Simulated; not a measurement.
# EuBrO: which moments are parallel?

EuBrO (space group P4/nmm, No. 129). Collinear spins, PBEsol+U. Arrows show the moments; their direction in space is only a way to draw them. Other atoms are drawn small. Thin lines mark a cell that repeats in the calculation.

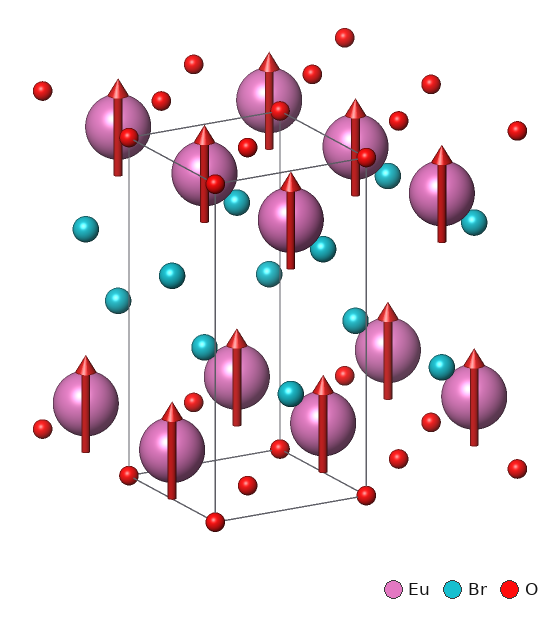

The Eu atoms carry 5.86 μB each, as the program attributes them to the atoms. All Eu moments point the same way: the order is ferromagnetic. Whether this order is the lowest in energy takes runs of other orders to tell.

The run (SCF, PBEsol+U, spin-polarised, EuBrO, 6 atoms, k-mesh 6×6×4, cutoff 420 eV) took 14 s on 4 threads of Arm Neoverse V2, shared host.
